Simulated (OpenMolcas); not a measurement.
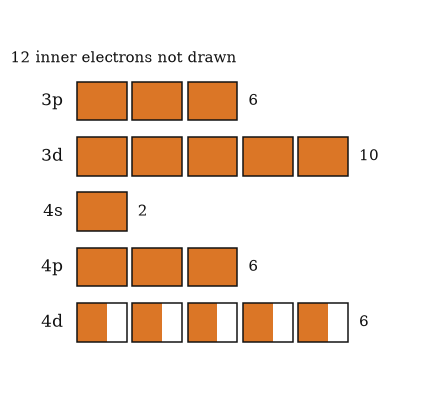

The outer shells of the leading configuration of the lowest level: a box for each of the 2l + 1 orbitals, shaded by the share of the shell that is filled, with the electron count at the right.

Multiconfigurational calculation: Pd⁴⁺ (part 1 of 2)

- system: Pd⁴⁺.
- method: state-averaged CASSCF, active space 6 electrons in the shell 4d, basis ANO-RCC-MB, DKH2 scalar Hamiltonian, spin-orbit coupling by RASSI with atomic mean-field integrals (OpenMolcas)

The input:
```
&GATEWAY
Coord
1

Pd 0.0 0.0 0.0
Basis=ANO-RCC-MB
Group=XYZ
NoMove
AngMom=0.0 0.0 0.0
AMFI
&SEWARD
&RASSCF
FileOrb=start.orb
Symmetry=1
Spin=5
nActEl=6 0 0
Inactive=9 9
Ras2=5 0
CIRoot=5 5 1
SDav=5
CIMx=300
Iter=120 100
PrWF=0.3
OrbListing=Nothing
MaxOrb=0
Atom
>>> COPY $Project.JobIph JOB001
&RASSCF
FileOrb=start.orb
Symmetry=1
Spin=3
nActEl=6 0 0
Inactive=9 9
Ras2=5 0
CIRoot=45 45 1
SDav=45
CIMx=300
Iter=120 100
PrWF=0.3
OrbListing=Nothing
MaxOrb=0
Atom
>>> COPY $Project.JobIph JOB002
&RASSCF
FileOrb=start.orb
Symmetry=1
Spin=1
nActEl=6 0 0
Inactive=9 9
Ras2=5 0
CIRoot=50 50 1
SDav=50
CIMx=300
Iter=120 100
PrWF=0.3
OrbListing=Nothing
MaxOrb=0
Atom
>>> COPY $Project.JobIph JOB003
&RASSI
NrOfJobIphs=3 5 45 50
1 2 3 4 5
1 2 3 4 5 6 7 8 9 10 11 12 13 14 15 16 17 18 19 20 21 22 23 24 25 26 27
28 29 30 31 32 33 34 35 36 37 38 39 40 41 42 43 44 45
1 2 3 4 5 6 7 8 9 10 11 12 13 14 15 16 17 18 19 20 21 22 23 24 25 26 27
28 29 30 31 32 33 34 35 36 37 38 39 40 41 42 43 44 45 46 47 48 49 50
IphNames
JOB001
JOB002
JOB003
EJob
SpinOrbit
DIPRint=1.0
SOCoupling=1000.0
Subsets=2
MEES
Property=10
'ANGMOM' 1 'ANGMOM' 2 'ANGMOM' 3 'MLTPL  1' 1 'MLTPL  1' 2 'MLTPL  1' 3
'AMFI' 1 'AMFI' 2 'AMFI' 3 'MLTPL  2' 6
SOProperty=3
'ANGMOM' 1 'ANGMOM' 2 'ANGMOM' 3
```

The file start.orb holds starting orbitals from an earlier step. A driver script formed the levels outside the program, from RASSI's spin-orbit matrix and the active-space energies, averaged over the components of each term or state.

Hardware: 1 CPU thread, shared host.

The program's output (extracts):
```
--- SEWARD ---
Basis set label: PD.ANO-RCC...5S4P2D.

      Electronic valence basis set:
      ------------------
      Associated Effective Charge  46.000000 au
      Associated Actual Charge     46.000000 au
      Nuclear Model: Point charge

      Shell  nPrim  nBasis  Cartesian Spherical Contaminant
         s      21       5        X
         p      18       4        X
         d      13       2                 X
                  Relativistic Douglas-Kroll-Hess integrals:
                    - DKH order of Hamiltonian: 2
                    - DKH order of Properties : 0
                  Atomic mean-field integrals
--- RASSCF ---
Wave function specifications:
      -----------------------------

      Number of closed shell electrons          36
      Number of electrons in active shells       6
      Max number of holes in RAS1 space          0
      Max nr of electrons in RAS3 space          0
      Number of inactive orbitals               18
      Number of active orbitals                  5
      Number of secondary orbitals               4
      Spin quantum number                      2.0
      State symmetry                             1
Orbital specifications:
      -----------------------

      Symmetry species                           1   2
                                                ag  au
      Frozen orbitals                            0   0
      Inactive orbitals                          9   9
      Active orbitals                            5   0
      RAS1 orbitals                              0   0
      RAS2 orbitals                              5   0
      RAS3 orbitals                              0   0
      Secondary orbitals                         1   3
      Deleted orbitals                           0   0
      Number of basis functions                 15  12
      Number of CSFs                             5
      Number of root(s) required                 5
      Iter CI   SX   CI       RASSCF       Energy    max ROT     max BLB   max BLB  Level Ln srch  Step   QN
          iter iter root      energy       change     param      element    value   shift minimum  type update
 Nr of preliminary CI iterations:   1
      Total energies have been shifted. Add                -5000.00 au
        1   1    4    0   -37.36037562    0.00E+00  -7.15E-02    8  11 2  5.83E-01*  0.00   0.00    SX    NO
        2   1    4    0   -37.50326384   -1.43E-01* -3.91E-03    8  11 2  3.06E-02*  0.00   0.00    SX    NO
        3   1    3    0   -37.50373286   -4.69E-04*  2.12E-04    8  11 2  1.65E-03*  0.00   0.00    SX    NO
        4   1    3    0   -37.50373433   -1.47E-06* -1.21E-05    7  10 2  9.43E-05   0.00   0.00    SX    NO
        5   1    2    0   -37.50373433   -4.80E-09  -7.29E-07    8  11 2  5.37E-06   0.00   1.06    QN   YES
      Convergence after  5 iterations
        6   1    2    0   -37.50373433   -2.00E-11  -7.29E-07    6  12 2  6.61E-08   0.00   1.06    QN   YES
      Natural orbitals and occupation numbers for root  1
      sym 1:   1.000000   1.000000   1.000000   2.000000   1.000000
      Natural orbitals and occupation numbers for root  2
      sym 1:   2.000000   1.000000   1.000000   1.000000   1.000000
      Natural orbitals and occupation numbers for root  3
      sym 1:   1.000000   1.000000   1.000000   1.000000   2.000000
::    RASSCF root number  1 Total energy:  -5037.50373433
::    RASSCF root number  2 Total energy:  -5037.50373433
::    RASSCF root number  3 Total energy:  -5037.50373433
::    RASSCF root number  4 Total energy:  -5037.50373433
::    RASSCF root number  5 Total energy:  -5037.50373433
--- RASSCF ---
Wave function specifications:
      -----------------------------

      Number of closed shell electrons          36
      Number of electrons in active shells       6
      Max number of holes in RAS1 space          0
      Max nr of electrons in RAS3 space          0
      Number of inactive orbitals               18
      Number of active orbitals                  5
      Number of secondary orbitals               4
      Spin quantum number                      1.0
      State symmetry                             1
Orbital specifications:
      -----------------------

      Symmetry species                           1   2
                                                ag  au
      Frozen orbitals                            0   0
      Inactive orbitals                          9   9
      Active orbitals                            5   0
      RAS1 orbitals                              0   0
      RAS2 orbitals                              5   0
      RAS3 orbitals                              0   0
      Secondary orbitals                         1   3
      Deleted orbitals                           0   0
      Number of basis functions                 15  12
      Number of CSFs                            45
      Number of root(s) required                45
      Iter CI   SX   CI       RASSCF       Energy    max ROT     max BLB   max BLB  Level Ln srch  Step   QN
          iter iter root      energy       change     param      element    value   shift minimum  type update
 Nr of preliminary CI iterations:   1
      Total energies have been shifted. Add                -5000.00 au
        1   1    2    0   -37.38934776    0.00E+00  -3.61E-04    6  10 1 -3.99E-03*  0.00   0.00    SX    NO
        2   1    2    0   -37.38935792   -1.02E-05* -1.56E-05    5  10 2 -1.68E-04*  0.00   0.00    SX    NO
        3   1    2    0   -37.38935793   -1.12E-08* -8.33E-07    9  12 2  6.52E-06   0.00   0.00    SX    NO
        4   1    2    0   -37.38935793   -3.00E-11  -5.11E-08    7  10 2  4.00E-07   0.00   0.00    SX    NO
      Convergence after  4 iterations
        5   1    2    0   -37.38935793    3.64E-12  -5.11E-08    8  11 2  2.34E-08   0.00   0.00    SX    NO
      Natural orbitals and occupation numbers for root  1
      sym 1:   1.564331   0.905973   1.259301   1.075003   1.195393
      Natural orbitals and occupation numbers for root  2
      sym 1:   1.561554   0.901186   1.281024   1.078160   1.178077
      Natural orbitals and occupation numbers for root  3
      sym 1:   1.573037   1.019144   1.305924   0.955221   1.146674
::    RASSCF root number  1 Total energy:  -5037.42867876
::    RASSCF root number  2 Total energy:  -5037.42867876
::    RASSCF root number  3 Total energy:  -5037.42867876
::    RASSCF root number  4 Total energy:  -5037.42867876
::    RASSCF root number  5 Total energy:  -5037.42867876
::    RASSCF root number  6 Total energy:  -5037.42867876
::    RASSCF root number  7 Total energy:  -5037.42867876
::    RASSCF root number  8 Total energy:  -5037.42867876
::    RASSCF root number  9 Total energy:  -5037.42867876
::    RASSCF root number 10 Total energy:  -5037.42867876
::    RASSCF root number 11 Total energy:  -5037.42867876
::    RASSCF root number 12 Total energy:  -5037.41950946
::    RASSCF root number 13 Total energy:  -5037.41950946
::    RASSCF root number 14 Total energy:  -5037.41950946
::    RASSCF root number 15 Total energy:  -5037.41742388
::    RASSCF root number 16 Total energy:  -5037.41742388
::    RASSCF root number 17 Total energy:  -5037.41742388
::    RASSCF root number 18 Total energy:  -5037.41742388
::    RASSCF root number 19 Total energy:  -5037.41742388
::    RASSCF root number 20 Total energy:  -5037.41742388
::    RASSCF root number 21 Total energy:  -5037.41742388
::    RASSCF root number 22 Total energy:  -5037.40952643
::    RASSCF root number 23 Total energy:  -5037.40952643
::    RASSCF root number 24 Total energy:  -5037.40952643
::    RASSCF root number 25 Total energy:  -5037.40952643
::    RASSCF root number 26 Total energy:  -5037.40952643
::    RASSCF root number 27 Total energy:  -5037.40952643
::    RASSCF root number 28 Total energy:  -5037.40952643
::    RASSCF root number 29 Total energy:  -5037.40952643
::    RASSCF root number 30 Total energy:  -5037.40952643
--- RASSCF ---
Wave function specifications:
      -----------------------------

      Number of closed shell electrons          36
      Number of electrons in active shells       6
      Max number of holes in RAS1 space          0
      Max nr of electrons in RAS3 space          0
      Number of inactive orbitals               18
      Number of active orbitals                  5
      Number of secondary orbitals               4
      Spin quantum number                      0.0
      State symmetry                             1
Orbital specifications:
      -----------------------

      Symmetry species                           1   2
                                                ag  au
      Frozen orbitals                            0   0
      Inactive orbitals                          9   9
      Active orbitals                            5   0
      RAS1 orbitals                              0   0
      RAS2 orbitals                              5   0
      RAS3 orbitals                              0   0
      Secondary orbitals                         1   3
      Deleted orbitals                           0   0
      Number of basis functions                 15  12
      Number of CSFs                            50
      Number of root(s) required                50
      Iter CI   SX   CI       RASSCF       Energy    max ROT     max BLB   max BLB  Level Ln srch  Step   QN
          iter iter root      energy       change     param      element    value   shift minimum  type update
 Nr of preliminary CI iterations:   1
      Total energies have been shifted. Add                -5000.00 au
        1   1    2    0   -37.33217482    0.00E+00   1.90E-04    8  10 1 -2.10E-03*  0.00   0.00    SX    NO
        2   1    2    0   -37.33217736   -2.54E-06* -7.82E-06    5  12 2 -8.44E-05   0.00   0.00    SX    NO
        3   1    2    0   -37.33217737   -2.86E-09  -4.21E-07    7  11 2  3.30E-06   0.00   0.00    SX    NO
        4   1    2    0   -37.33217737   -1.82E-12   2.59E-08    9  12 2  2.02E-07   0.00   0.00    SX    NO
      Convergence after  4 iterations
        5   1    2    0   -37.33217737   -4.55E-12   2.59E-08    7  11 2  1.19E-08   0.00   0.00    SX    NO
      Natural orbitals and occupation numbers for root  1
      sym 1:   1.618198   1.358475   0.832915   1.021427   1.168985
      Natural orbitals and occupation numbers for root  2
      sym 1:   0.940851   0.781073   1.194575   1.686230   1.397271
      Natural orbitals and occupation numbers for root  3
      sym 1:   1.723433   0.848023   1.000128   1.415000   1.013417
::    RASSCF root number  1 Total energy:  -5037.39115346
::    RASSCF root number  2 Total energy:  -5037.39115346
::    RASSCF root number  3 Total energy:  -5037.39115346
::    RASSCF root number  4 Total energy:  -5037.39115346
::    RASSCF root number  5 Total energy:  -5037.39115346
::    RASSCF root number  6 Total energy:  -5037.39115346
::    RASSCF root number  7 Total energy:  -5037.39115346
::    RASSCF root number  8 Total energy:  -5037.39115346
::    RASSCF root number  9 Total energy:  -5037.39115346
::    RASSCF root number 10 Total energy:  -5037.39115346
::    RASSCF root number 11 Total energy:  -5037.39115346
::    RASSCF root number 12 Total energy:  -5037.39115346
::    RASSCF root number 13 Total energy:  -5037.39115346
::    RASSCF root number 14 Total energy:  -5037.38455530
::    RASSCF root number 15 Total energy:  -5037.38455530
::    RASSCF root number 16 Total energy:  -5037.38455530
::    RASSCF root number 17 Total energy:  -5037.38455530
::    RASSCF root number 18 Total energy:  -5037.38455530
::    RASSCF root number 19 Total energy:  -5037.38455530
::    RASSCF root number 20 Total energy:  -5037.38455530
::    RASSCF root number 21 Total energy:  -5037.38455530
::    RASSCF root number 22 Total energy:  -5037.38455530
::    RASSCF root number 23 Total energy:  -5037.36499273
::    RASSCF root number 24 Total energy:  -5037.35610660
::    RASSCF root number 25 Total energy:  -5037.35610660
::    RASSCF root number 26 Total energy:  -5037.35610660
::    RASSCF root number 27 Total energy:  -5037.35610660
::    RASSCF root number 28 Total energy:  -5037.35610660
::    RASSCF root number 29 Total energy:  -5037.33370141
::    RASSCF root number 30 Total energy:  -5037.33370141
```

(Continued in part 2.) Outcome of the run: converged.

Time and hardware: the OpenMolcas run behind this took 17 s (wall time) on one thread (processor not recorded).
